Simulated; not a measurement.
# Electron bands of CsPbCl₃

CsPbCl₃ (space group Pm3̄m, No. 221), with a = 5.605 Å. The bands below were taken from a PBE calculation with spin–orbit coupling by the program (a plane-wave cutoff of 420 eV and 4 × 4 × 4 k-points). Dots are the computed points. Zero is the top of the valence band.

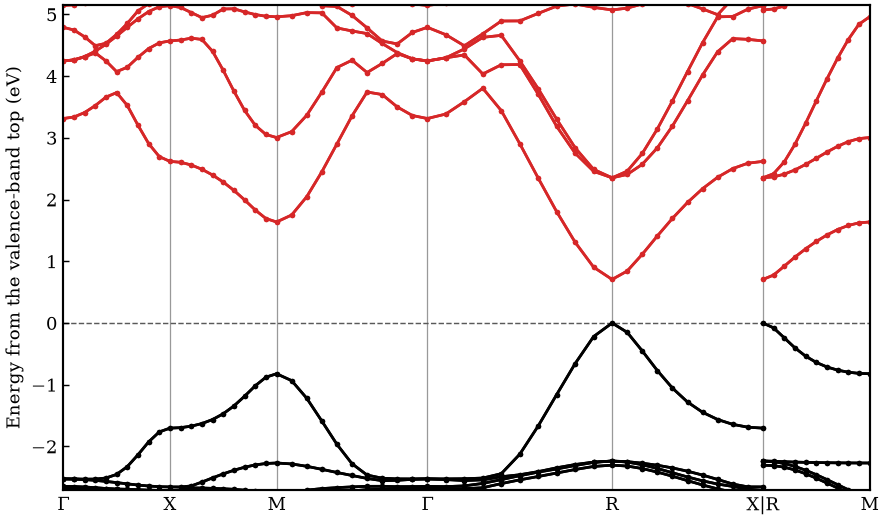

## Read from the plot

1. Where on the path does the valence band peak?
2. Where does the lowest empty state lie?
3. Is the gap on this path direct, and how large is it?

## Answers

1. At R.
2. At R.
3. Direct, 0.71 eV.

PBE as a rule gives too small a gap, so the measured one is probably larger.

Cost of the run (SCF and bands, PBE, spin-orbit, CsPbCl3, 5 atoms, k-mesh 4×4×4, cutoff 420 eV): 12 s of wall time on 1 × NVIDIA H100 80GB HBM3 (shared by up to 6 runs) with 2 threads of AMD EPYC 7R13 (Zen 3), shared host.
